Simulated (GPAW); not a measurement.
# InSe (GaSe-type monolayer): G0W0 with GPAW, start to end

How does a plane-wave GW calculation on InSe (GaSe-type monolayer) run from the first input to the gap?

Main program and level: GPAW 26.7.0; PBE and many-body steps on it, plane waves.

**Experimental background.**

- Gap 2.84 ± 0.05 eV: optical, A exciton (c-v at Gamma) from PL; photoluminescence; 300 K; monolayer (exfoliated monolayer) (“Indirect to direct gap crossover in two-dimensional InSe revealed by ARPES”, 2019, arxiv:1901.06943).

Report form: the programs' logs are mostly left out.

## (1) The starting structure

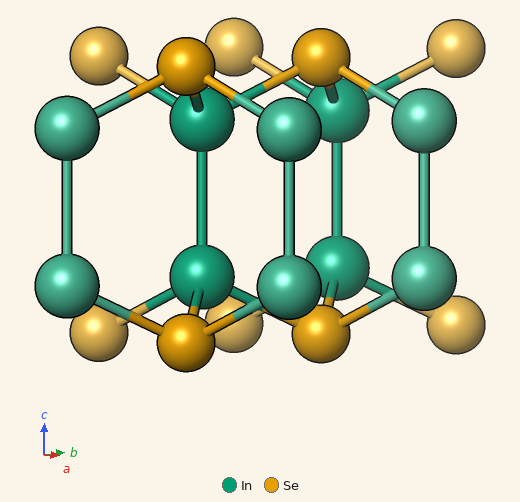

Start, viewed from the side, with the c axis up; indium teal, selenium orange. 1×2×1 cells are drawn. Some periodic images of atoms are drawn too.

The cell holds 4 atoms: 2 In and 2 Se. Cell: a = 4.030 Å, b = 4.030 Å, c = 16.000 Å, α = 90.0°, β = 90.0°, γ = 120.0°. Vacuum lies along c.

The start is a generated structure, not a measured one.

## (2) Relaxation

This step: GPAW 26.7.0; DFT, PBE, plane waves, PAW.

A relaxation at this level of theory: leftover forces would pass straight into the levels.

The input, run.py:

```python
import json
import numpy as np
from gpaw.mpi import world
from ase import Atoms
from ase.constraints import FixSymmetry
from ase.filters import FrechetCellFilter
from ase.optimize import BFGS
from gpaw import GPAW, PW, FermiDirac

atoms = Atoms(['In', 'In', 'Se', 'Se'],
    cell=[[4.0301060000, 0.0000000000, 0.0000000000],
      [-2.0150530000, 3.4901741759, 0.0000000000],
      [0.0000000000, 0.0000000000, 16.0000000000]],
    scaled_positions=[[0.3333333333, 0.6666666667, 0.5887499999],
      [0.3333333333, 0.6666666667, 0.4112500001],
      [0.6666666667, 0.3333333333, 0.6557058750],
      [0.6666666667, 0.3333333333, 0.3442941250]],
    pbc=(True, True, False))
atoms.set_constraint(FixSymmetry(atoms))
atoms.calc = GPAW(mode=PW(550),
    xc='PBE',
    kpts={'size': (9, 9, 1), 'gamma': True},
    occupations=FermiDirac(0.02),
    convergence={'density': 1e-5},
    txt='relax.txt')
steps = []
opt = BFGS(FrechetCellFilter(atoms, mask=[1, 1, 0, 0, 0, 1]), logfile='bfgs.log')
opt.attach(lambda: steps.append([atoms.get_potential_energy(), atoms.cell[:], atoms.positions.copy(), atoms.get_forces()]))
converged = opt.run(fmax=0.03, steps=50)
res = {'converged': bool(converged), 'steps': steps, 'cell': atoms.cell[:], 'frac': atoms.get_scaled_positions()}

if world.rank == 0:
    with open('result.json', 'w') as f:
        json.dump(res, f, default=lambda x: x.tolist())
```

Launch:

```bash
$ mpirun -n 4 gpaw python run.py
```

It took 1.9 min on 4 MPI ranks of Arm Neoverse V2, shared host; peak memory 1.3 GiB.

Relaxation path:

```csv
step,energy less that of the first step (eV),largest force (eV/Å)
1,0.0000,1.5065
2,-0.1426,1.1368
3,-0.2948,0.3740
4,-0.3023,0.3700
5,-0.3407,0.1213
6,-0.3431,0.0557
7,-0.3442,0.0609
8,-0.3454,0.1015
9,-0.3474,0.1417
10,-0.3489,0.1156
11,-0.3495,0.0440
12,-0.3497,0.0068
```

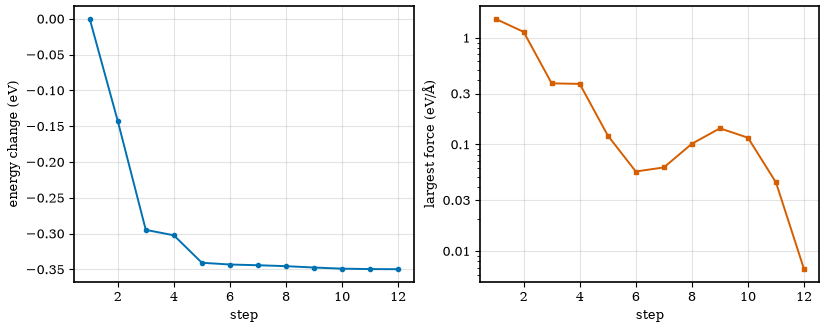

Energy and largest force along the relaxation.

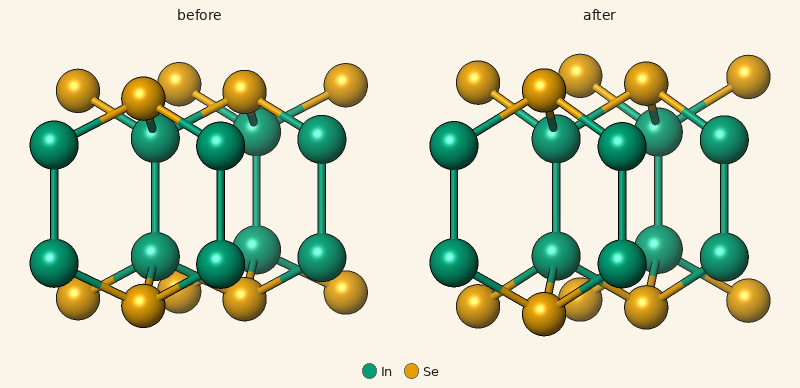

Before and after, at one scale.

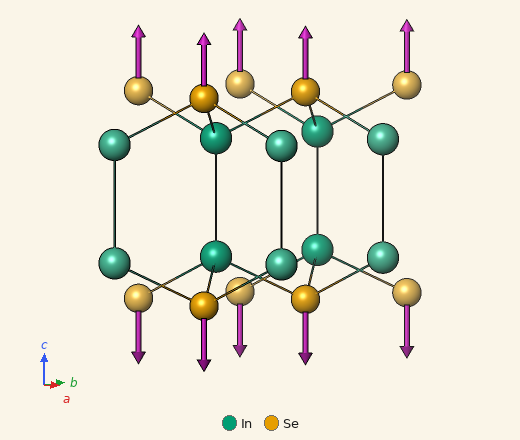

Displacements in the relaxation, exaggerated; the longest in the cell stands for 0.20 Å. 1×2×1 cells are drawn. Some periodic images of atoms are drawn too.

The atoms that moved most (Å):

```csv
atom,dx,dy,dz,length
Se3,0.000,0.000,0.197,0.197
Se4,0.000,0.000,-0.197,0.197
In1,0.000,0.000,-0.011,0.011
In2,0.000,0.000,0.011,0.011
```

The relaxed structure:

```
In Se
1.0
     4.06792    0.00000    0.00000
    -2.03396    3.52293    0.00000
     0.00000    0.00000   16.00000
In Se
2 2
Direct
  0.33333 0.66667 0.58804
  0.33333 0.66667 0.41196
  0.66667 0.33333 0.66804
  0.66667 0.33333 0.33196
```

## (3) Ground state

The ground-state density comes first.

The input, run.py:

```python
import json
import numpy as np
from gpaw.mpi import world
from ase import Atoms
from gpaw import GPAW, PW, FermiDirac

atoms = Atoms(['In', 'In', 'Se', 'Se'],
    cell=[[4.0679249113, 0.0000000000, 0.0000000000],
      [-2.0339624556, 3.5229263138, 0.0000000000],
      [0.0000000000, 0.0000000000, 16.0000000000]],
    scaled_positions=[[0.3333333333, 0.6666666667, 0.5880389516],
      [0.3333333333, 0.6666666667, 0.4119610484],
      [0.6666666667, 0.3333333333, 0.6680394308],
      [0.6666666667, 0.3333333333, 0.3319605692]],
    pbc=(True, True, False))
calc = GPAW(mode=PW(450),
    xc='PBE',
    kpts={'size': (9, 9, 1), 'gamma': True},
    occupations=FermiDirac(0.001),
    nbands=-8,
    convergence={'density': 1e-6, 'bands': -3},
    maxiter=100,
    txt='gs.txt')
atoms.calc = calc
res = {'energy': atoms.get_potential_energy()}
kpts = calc.get_ibz_k_points()
res['kpts'] = kpts
res['eigenvalues'] = [calc.get_eigenvalues(kpt=k) for k in range(len(kpts))]
res['n_electrons'] = calc.get_number_of_electrons()
calc.write('gs.gpw')

if world.rank == 0:
    with open('result.json', 'w') as f:
        json.dump(res, f, default=lambda x: x.tolist())
```

Launch:

```bash
$ mpirun -n 4 gpaw python run.py
```

It took 8.6 s on 4 MPI ranks; peak memory 0.82 GiB.

This step gave:

| Quantity | Value |
| --- | --- |
| total energy | -14.55 eV |
| gap | 1.463 eV |
| k of the valence top | 0.1111, 0, 0 |
| k of the conduction bottom | 0, 0, 0 |
| least direct gap | 1.525 eV |

The gap is indirect, with the least direct gap 0.06 eV higher.

## (4) Empty states on the mesh, 6×6×1 mesh, 251 bands

The sums over transitions need many empty states on a uniform mesh; this step solves for them.

The input, run.py:

```python
import json
import numpy as np
from gpaw.mpi import world
from gpaw import GPAW

calc = GPAW('gs.gpw').fixed_density(kpts={'size': (6, 6, 1), 'gamma': True},
    nbands=292,
    convergence={'bands': 251},
    txt='nscf.txt')
calc.write('full.gpw', mode='all')
res = {}
kpts = calc.get_ibz_k_points()
res['kpts'] = kpts
res['eigenvalues'] = [calc.get_eigenvalues(kpt=k) for k in range(len(kpts))]
res['n_electrons'] = calc.get_number_of_electrons()

if world.rank == 0:
    with open('result.json', 'w') as f:
        json.dump(res, f, default=lambda x: x.tolist())
```

Launch:

```bash
$ mpirun -n 4 gpaw python run.py
```

It took 1.8 min on 4 MPI ranks; peak memory 1.3 GiB; 7.2 min of CPU time.

Numbers from this step:

| Item | Value |
| --- | --- |
| gap | 1.460 eV |
| k of the valence top | 0.1667, 0, 0 |
| k of the conduction bottom | 0, 0, 0 |
| least direct gap | 1.525 eV |
| k points computed | 7 |
| lowest point of the top converged band, above the valence top | 55.9855 eV |

On this mesh the gap is 1.460 eV.

## (5) Screening and self-energy, 6×6×1 mesh, 112 bands, screening to 36 eV

Now the one-shot GW correction: screening in the RPA, then the self-energy of the levels asked for.

This step: G0W0 on PBE, plane waves, PAW.

The input, run.py:

```python
import json
import numpy as np
from gpaw.mpi import world
from gpaw.response.g0w0 import G0W0

gw = G0W0('full.gpw',
    filename='gw',
    kpts=[0, 1],
    bands=(17, 21),
    ecut=36,
    nbands=112,
    truncation='2D',
    integrate_gamma='sphere',
    q0_correction=True,
    frequencies={'type': 'nonlinear', 'domega0': 0.15, 'omega2': 15.0},
    eta=0.1,
    nblocksmax=True)
gw.calculate()
res = {mode: {k: v for k, v in r.items() if k != 'sigma_eskwn'}
       for mode, r in gw.all_results.items()}

if world.rank == 0:
    with open('result.json', 'w') as f:
        json.dump(res, f, default=lambda x: x.tolist())
```

Launch:

```bash
$ mpirun -n 4 gpaw python run.py
```

Run time: 39 s. Hardware: 4 MPI ranks; peak memory 1.8 GiB.

This step gave:

```yaml
g0w0_gap_on_the_points_computed: 2.791 eV
least_direct_g0w0_gap_on_the_computed_points: 2.895 eV
z_at_the_valence_top: 0.7522
z_at_the_conduction_bottom: 0.7738
starting_gap_on_the_mesh: 1.460 eV
k_of_the_valence_top: 0.1667, 0, 0
k_of_the_conduction_bottom: 0, 0, 0
```

The gap on the mesh goes from 1.46 eV to 2.79 eV, a correction of +1.33 eV.

Limits: finite bands, cutoff and mesh; no spin-orbit coupling. v1 is the top filled band, c1 the lowest empty one. The levels before and after the correction (eV, zero at the valence-band top of each column):

```csv
,conduction bottom,valence top
Kohn-Sham,1.46,0.00
G0W0,2.79,0.00
```

```csv
,level,energy (eV)
Kohn-Sham,Γ v2,-0.485
Kohn-Sham,Γ v1,-0.066
Kohn-Sham,Γ c1,1.460
Kohn-Sham,Γ c2,2.666
Kohn-Sham,(0.167 0 0) v2,-0.748
Kohn-Sham,(0.167 0 0) v1,0.000
Kohn-Sham,(0.167 0 0) c1,2.374
Kohn-Sham,(0.167 0 0) c2,3.366
G0W0,Γ v2,-0.334
G0W0,Γ v1,-0.105
G0W0,Γ c1,2.791
G0W0,Γ c2,3.968
G0W0,(0.167 0 0) v2,-0.640
G0W0,(0.167 0 0) v1,0.000
G0W0,(0.167 0 0) c1,3.893
G0W0,(0.167 0 0) c2,4.652
```

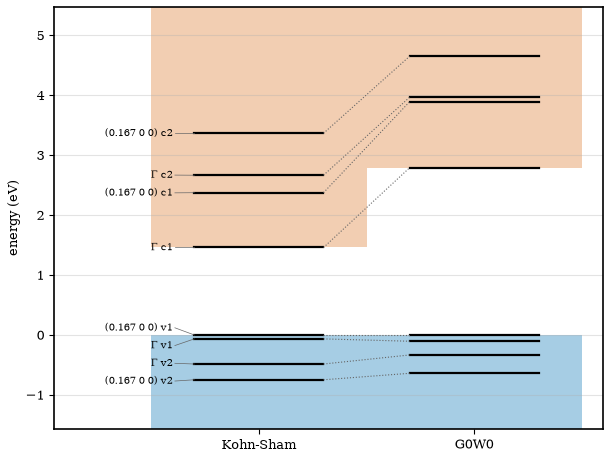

Levels before and after the correction. Shaded: valence and conduction bands.

## (6) Where the time went

Times are wall times on 4 MPI ranks of Arm Neoverse V2, shared host, good to a factor of about two.

```csv
step,time,share,memory (GiB)
relaxation,1.9 min,42 %,1.3
ground state,8.6 s,3 %,0.82
empty states on the mesh,1.8 min,40 %,1.3
screening and self-energy,39 s,14 %,1.8
```

## (7) Summary of results

- PBE gap: 1.46 eV, indirect
- G0W0 gap on the mesh: 2.79 eV
- GW settings: 6×6×1 mesh, 112 bands, screening to 36 eV, full frequency, Hilbert transform
- known limits: not at the basis limit; no spin-orbit coupling

**Reading.** G0W0 moves the gap on the mesh from 1.46 eV to 2.79 eV (+1.33 eV), with Z of 0.75 and 0.77 at the edges. Only 2 of the mesh's irreducible points were corrected, so a valley elsewhere could overtake. Against experiment, by G0W0@PBE: the direct gap of 2.90 eV lies +0.06 eV from the measured 2.84 ± 0.05 eV (exciton, 300 K, 2019). An exciton line or allowed optical edge lies below the quasiparticle gap by the binding energy; a forbidden edge can push the onset above it. The computed sheet is free-standing; a substrate or cover screens it further and lowers both gap and binding, while the exciton line moves little. The calculation has static nuclei and no excitons; a measured gap holds zero-point and thermal motion, which mostly lowers it. Bands and cutoff are finite, so the gap is not at the basis limit. The miss can reach some tenths of an eV and take either sign; the mesh is an error of its own. These stock PAW sets were not made for GW; the filled d or f shell of Se lies in the frozen core, which bears on start and correction. In the G0W0 run levels were corrected at 2 k points alone, so a gap called «on the mesh» is the least over those, and an edge elsewhere would be missed. Mesh or cutoff lie under what a gap needs, so these runs test behaviour and cost; their gaps are not to be quoted. The many-body steps are scalar-relativistic: spin-orbit coupling is not in them.

[Paths, hosts, dates, memory and timing lines, banners, echoed tables and standing remarks are left out of the program output.]

[Logs are printed without paths, hosts, clocks, repeated set-up lines and the standing remarks that a program may print on its own settings, such as how far it seeks lower states.]

[Runs of the session that timed out or met a known fault of the program may be left out.]

[Hosts, paths, dates, database ids (printed as entryN), source tags and the programs' standing remarks are cut or masked in the printed files.]
